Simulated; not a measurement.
# ε₂ of ZrSe₂: PBE, LDA and r²SCAN compared

ZrSe₂, trigonal, space group P3̄m1 (No. 164); a = 3.798 Å and c = 6.192 Å. The same cell was run with PBE, LDA and r²SCAN on 9 × 9 × 4 k-points, from independent transitions between the bands. The plot shows ε₂ for a field along the optic axis.

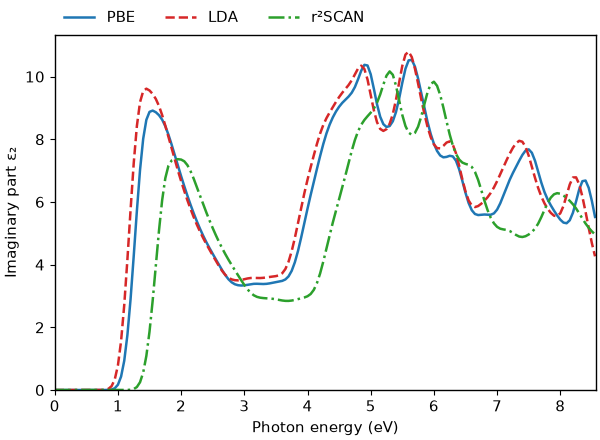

| functional | smallest vertical gap (eV) | ε∞, field along the optic axis |
| --- | --- | --- |
| PBE | 1.05 | 10.32 |
| LDA | 0.98 | 10.98 |
| r²SCAN | 1.35 | 8.68 |

r²SCAN opens the widest vertical gap, 1.35 eV, 0.37 eV more than LDA, and has the lowest ε∞. Small bumps can be left over from the k-mesh. Local fields are left out. With PBE the smallest gap of all, 0.43 eV on the mesh, is indirect; the weak absorption that sets in there needs phonons and is missing here. All of these functionals as a rule give too small a gap.

Values given without a source come from calculations.

Measured cost of the runs behind these results (SCF and optical response, ZrSe2, 3 atoms, k-mesh 7×7×4, dense mesh 9×9×4), all on 4 threads of Intel Xeon Platinum 8259CL at 2.50GHz (Skylake/Cascade Lake), shared host:

| level | cutoff | wall time |
| --- | --- | --- |
| PBE | 420 eV | 74 s |
| LDA | 420 eV | 97 s |
| r2SCAN | 500 eV | 1.7 min |
